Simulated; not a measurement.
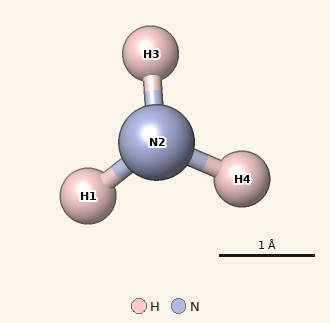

Fig. 1: The input geometry (ball-and-stick view, seen on its broad side; atoms are numbered from 1 in the order of the input). Bond lengths as drawn: H–N 1.01 to 1.02 Å.

NH3: geometry relaxation

System: NH3.
Method: RKS PBE0-D4/def2-TZVP.

Figures and captions count atoms from 1; the log counts them from 0 in places.

## The input
```yaml
crystal:
  periodic: [false, false, false]
  atoms:
    - {symbol: H, position_ang: [0.632036, 1.677820, -1.037637]}
    - {symbol: N, position_ang: [0.151493, 0.888928, -1.460285]}
    - {symbol: H, position_ang: [0.764260, 0.506204, -2.170512]}
    - {symbol: H, position_ang: [-0.674913, 1.244729, -1.926349]}
basis:
  gaussian: {orbitals: def2-TZVP}
hamiltonian: {xc: pbe0, dispersion: d4}
relax: {f_tol: 0.005, max_steps: 200}
```

Machine: 4 CPU threads, shared host.

Launched with:
```bash
dft run in.yaml --threads 4 --pin off --events-out ev --progress --plain --max-ram 46080MiB --backend cpu
```

## The program's output
```
Functional definition: PBE0
  name "PBE0"
  cite "Adamo & Barone, J. Chem. Phys. 110, 6158 (1999) doi:10.1063/1.478522"
  cite "Perdew, Burke & Ernzerhof, Phys. Rev. Lett. 77, 3865 (1996) doi:10.1103/PhysRevLett.77.3865"
  parent pbe
  parameter a = 0.25
  parameter kappa = 0.804
  parameter beta = 0.06672455060314922
  exchange = (1 - a)*pbe_x(kappa = kappa, mu = beta*pi^2/3) + a*exact_x
  correlation = pbe_c(beta = beta)
287 factors; their error is unknown
mean field evaluation 1: about -1532.4629 eV, gradient 5.4e1 eV
mean field evaluation 2: about -1527.9991 eV, gradient 6.8e1 eV
mean field evaluation 4: about -1537.8002 eV, gradient 1.3e-1 eV
mean field evaluation 8: about -1537.7984 eV, gradient 2.2e-1 eV
mean field -1537.79848420 eV, -56.5130519369 hartree, gradient 5.5e-5 eV, S^2 0.000000; 0 other end points of the search recorded, 0 dependent functions left out
the calculation of the forces begins
reference -1537.79850052 eV, -56.5130525370 hartree; 5, 5 occupied and 44, 44 virtual orbitals, 287 factors
relax step   1: F+E_penalty+E_count = -1537.80759968 eV  Δ(F+E_penalty+E_count) = +0.000e0 eV  max|allowed force component| = 1.097e-1 eV/Å  Δτ_max = 0.0000 Å  (21 SCF iters, accepted)
these checks for a lower state are left out or cut short: starts, cluster_reference, orbital_swaps, neighbouring_geometries, increment
287 factors; their error is unknown
mean field evaluation 16: about -1537.8009 eV, gradient 1.9e-4 eV
mean field -1537.79920382 eV, -56.5130783828 hartree, gradient 8.6e-6 eV, S^2 0.000000; 0 other end points of the search recorded, 0 dependent functions left out
the calculation of the forces begins
reference -1537.79922013 eV, -56.5130789819 hartree; 5, 5 occupied and 44, 44 virtual orbitals, 287 factors
relax step   2: F+E_penalty+E_count = -1537.80831456 eV  Δ(F+E_penalty+E_count) = -7.149e-4 eV  max|allowed force component| = 4.261e-2 eV/Å  Δτ_max = 0.0040 Å  (27 SCF iters, accepted)
these checks for a lower state are left out or cut short: starts, cluster_reference, orbital_swaps, neighbouring_geometries, increment
287 factors; their error is unknown
mean field -1537.79930833 eV, -56.5130822232 hartree, gradient 8.6e-6 eV, S^2 0.000000; 0 other end points of the search recorded, 0 dependent functions left out
the calculation of the forces begins
reference -1537.79932461 eV, -56.5130828217 hartree; 5, 5 occupied and 44, 44 virtual orbitals, 287 factors
relax step   3: F+E_penalty+E_count = -1537.80842206 eV  Δ(F+E_penalty+E_count) = -1.075e-4 eV  max|allowed force component| = 9.444e-3 eV/Å  Δτ_max = 0.0025 Å  (26 SCF iters, accepted)
these checks for a lower state are left out or cut short: starts, cluster_reference, orbital_swaps, neighbouring_geometries, increment
287 factors; their error is unknown
mean field evaluation 32: about -1537.7993 eV, gradient 4.9e-5 eV
mean field -1537.79931101 eV, -56.5130823217 hartree, gradient 8.6e-6 eV, S^2 0.000000; 0 other end points of the search recorded, 0 dependent functions left out
the calculation of the forces begins
reference -1537.79932729 eV, -56.5130829200 hartree; 5, 5 occupied and 44, 44 virtual orbitals, 287 factors
relax step   4: F+E_penalty+E_count = -1537.80842711 eV  Δ(F+E_penalty+E_count) = -5.058e-6 eV  max|allowed force component| = 1.680e-3 eV/Å  Δτ_max = 0.0007 Å  (25 SCF iters, accepted)
```

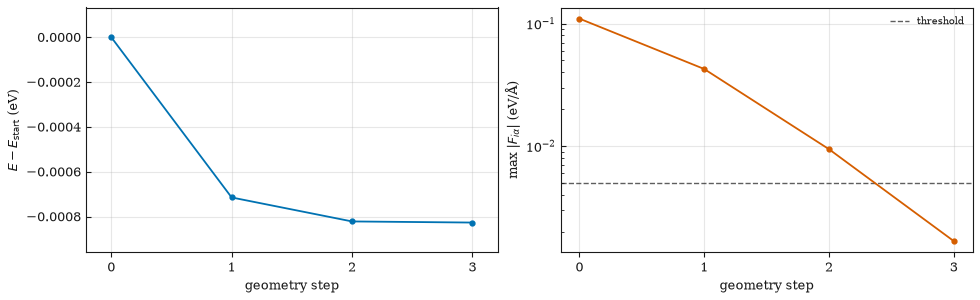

Fig. 2: Progress of the relaxation, step by step (the first geometry is step 0 here and step 1 in the log). The largest moves after the best rigid fit, 0.006 Å, are those of H1, N2 and H4. By element the largest moves are N 0.006 Å, H 0.006 Å. After 3 geometry steps the energy has fallen by 0.001 eV. The largest force component goes from 0.11 to 0.0017 eV/Å. (Atoms are counted from 1 in the order of the input.)

```
287 factors; their error is unknown
mean field -1537.79931101 eV, -56.5130823217 hartree, gradient 8.6e-6 eV, S^2 0.000000; 1 other end points of the search recorded, 0 dependent functions left out
the calculation of the forces begins
reference -1537.79932729 eV, -56.5130829200 hartree; 5, 5 occupied and 44, 44 virtual orbitals, 287 factors
Total energy: -1537.80844340 eV, -56.5134179308 hartree
Atom 0 at     0.628927     1.676602    -1.042349 Å, force    -0.000768    -0.001498    -0.000650 eV/Å
Atom 1 at     0.151226     0.885190    -1.455703 Å, force     0.000375     0.001668    -0.001680 eV/Å
Atom 2 at     0.762256     0.509615    -2.170531 Å, force    -0.001024     0.000603     0.001376 eV/Å
Atom 3 at    -0.669534     1.246274    -1.926201 Å, force     0.001417    -0.000773     0.000954 eV/Å
Dipole moment:     0.083820     0.243007    -0.241459 e Å
```

## Trajectory as extended XYZ (Å, eV, eV/Å), 4 frames, from step=1 to step=4
```
4
Properties=species:S:1:pos:R:3:forces:R:3 step=1 energy=-1537.80760
H     0.6320    1.6778   -1.0376   -0.0964  -0.1097  -0.0989
N     0.1515    0.8889   -1.4603    0.0602   0.0605   0.0747
H     0.7643    0.5062   -2.1705   -0.0407   0.0419   0.0137
H    -0.6749    1.2447   -1.9263    0.0770   0.0073   0.0104
4
Properties=species:S:1:pos:R:3:forces:R:3 step=2 energy=-1537.80831
H     0.6299    1.6765   -1.0407   -0.0200  -0.0123  -0.0225
N     0.1515    0.8873   -1.4581    0.0156  -0.0089   0.0426
H     0.7631    0.5083   -2.1701   -0.0063   0.0096  -0.0103
H    -0.6715    1.2456   -1.9259    0.0108   0.0116  -0.0099
4
Properties=species:S:1:pos:R:3:forces:R:3 step=3 energy=-1537.80842
H     0.6289    1.6765   -1.0421    0.0030   0.0059   0.0003
N     0.1514    0.8857   -1.4562   -0.0033  -0.0094   0.0093
H     0.7623    0.5094   -2.1704    0.0037  -0.0001  -0.0054
H    -0.6697    1.2461   -1.9261   -0.0034   0.0037  -0.0042
4
Properties=species:S:1:pos:R:3:forces:R:3 step=4 energy=-1537.80843
H     0.6289    1.6766   -1.0423   -0.0008  -0.0015  -0.0006
N     0.1512    0.8852   -1.4557    0.0004   0.0017  -0.0017
H     0.7623    0.5096   -2.1705   -0.0010   0.0006   0.0014
H    -0.6695    1.2463   -1.9262    0.0014  -0.0008   0.0010
```

## Summary

```csv
quantity,value
outcome,converged
total energy,−1537.8084 eV
mean-field energy,−1537.7993 eV
dispersion energy,−0.0091 eV
SCF solution under orbital rotations,stable
largest force (length of the vector) at the end,0.002 eV/Å
dipole moment,1.69 D
wall time,0.6 s (CPU time 1.7 s)
peak memory,1.2 GiB
```

Hardware: 4 threads of AMD EPYC 7R13. The machine was shared, and the program was a development build.
